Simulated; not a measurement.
# How the lattice of HfN takes up heat

HfN in the cubic space group Fm3̄m, with a = 4.468 Å. The phonons behind the curve were computed with LDA by linear response on a 4 × 4 × 4 mesh of wavevectors, at the computed lattice constants.

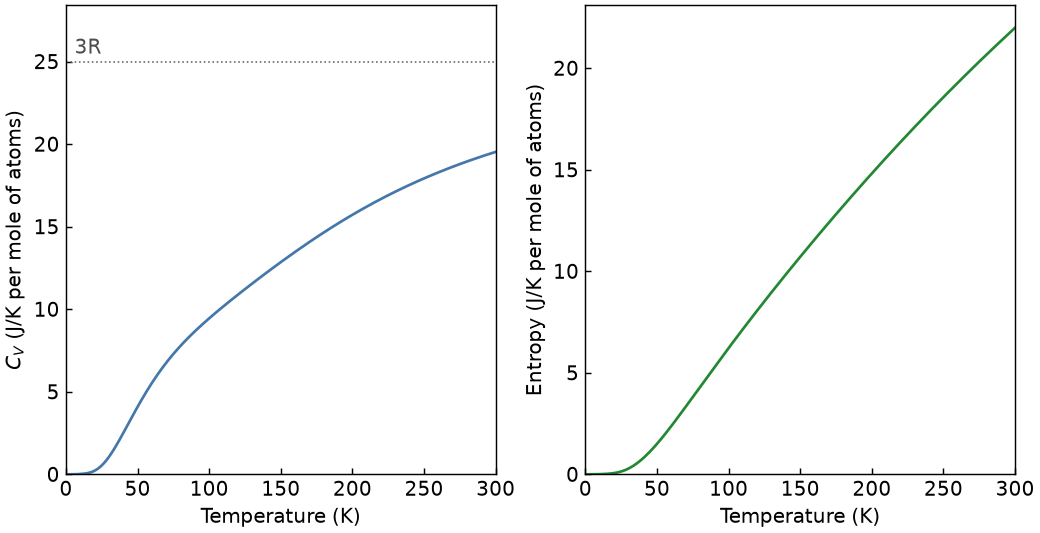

At 300 K the heat capacity is 19.5 J/K per mole of atoms, 78 % of the classical 3R = 24.9. Half of 3R is reached at 144 K. The highest phonon frequency is 561 cm⁻¹, which corresponds to 807 K: far below that temperature the stiffest modes are hardly excited. The vibrational entropy at 300 K is 22.0 J/K per mole of atoms. The calculation is harmonic and at constant volume, so a measured heat capacity at constant pressure lies somewhat higher at high temperature.

The run (DFPT phonons, LDA, HfN, 2 atoms, k-mesh 16×16×16, cutoff 420 eV, q-mesh 4×4×4) took 3.7 min on 8 threads of Arm Neoverse V2, shared host.
